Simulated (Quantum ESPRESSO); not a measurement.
# Neighbours in SrVO₃, shell by shell

SrVO₃ in the cubic space group Pm3̄m, a = 3.839 Å. The picture shows the structure after relaxing cell and atoms with PBE with D3(BJ) dispersion in Quantum ESPRESSO.

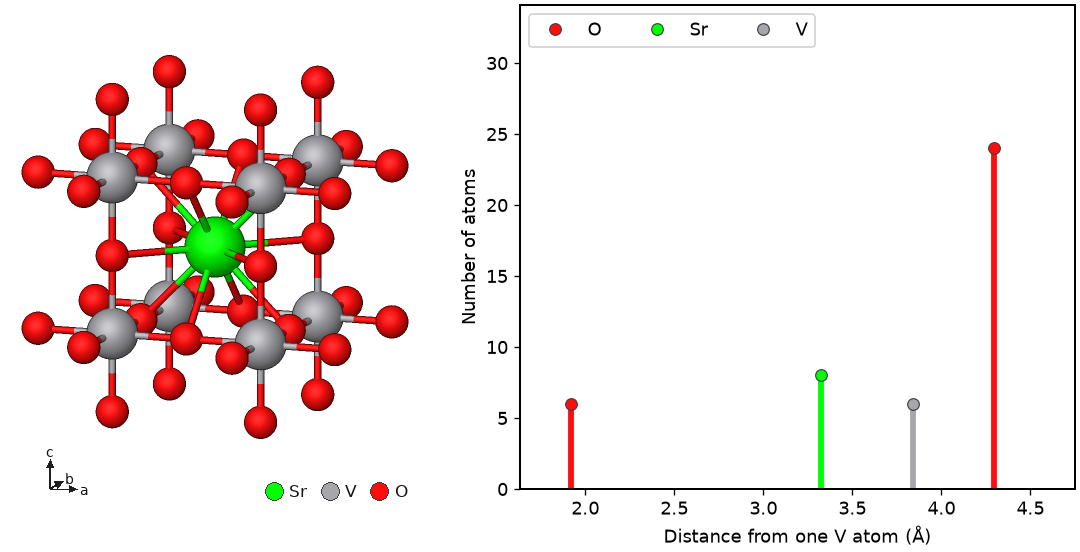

Counting outward from one V, the atoms come in shells: 6 O at 1.92 Å, 8 Sr at 3.32 Å, 6 V at 3.84 Å and 24 O at 4.29 Å. These are the distances at which a pair distribution function of the crystal peaks. The nearest other V atoms lie 3.84 Å away, 2.00 times as far as the first shell.

| distance (Å) | element | atoms |
| --- | --- | --- |
| 1.920 | O | 6 |
| 3.325 | Sr | 8 |
| 3.839 | V | 6 |
| 4.292 | O | 24 |

The run (Quantum ESPRESSO's pw.x, cell relaxation, PBE+D3(BJ), spin-polarised, SrVO3, 5 atoms, k-mesh 6×6×6, cutoff 612.3 eV) took 22 s on 8 MPI ranks of Arm Neoverse V2, shared host.

[This study's Quantum ESPRESSO runs used version 7.5.]
